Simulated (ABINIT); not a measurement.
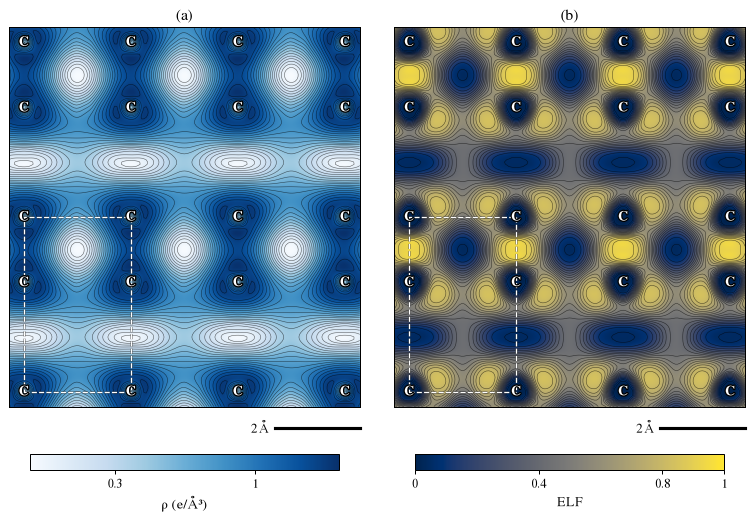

C. (a) valence charge density (pseudo); (b) electron localisation function on the (010) plane of the conventional cell.

Space group P6₃/mmc; computed pressure about 3 GPa in this cell.

The calculation used ABINIT 10.8.3, Kohn-Sham DFT of a periodic cell, PBE, PseudoDojo NC SR PBE v0.5 standard.

Core electrons are replaced by pseudopotentials, and the valence fields are smoothed inside the atomic spheres.

> What does the map show?

The plane passes through C nuclei. Atoms just off the plane (C, 0.7 Å away) can leave unmarked features too. C–C (1.54 Å): ρ is about 1.6 e/Å³ halfway; the ELF peaks at about 0.95 between the atoms, as expected for a shared electron pair. Between the atoms the lowest density in this plane is 0.14 e/Å³.

> Metal or insulator at this level of theory?

It is gapped, with a Kohn–Sham gap of 3.4 eV on the k-point mesh (the band edges may lie off the mesh, which would make the gap smaller).

The PBE band structure behind this (4 atoms in its input) needed 78 s of wall time on one thread of Arm Neoverse V1. Launch command: `abinit run.abi > log 2>&1`. The host was shared, so the time is rough.
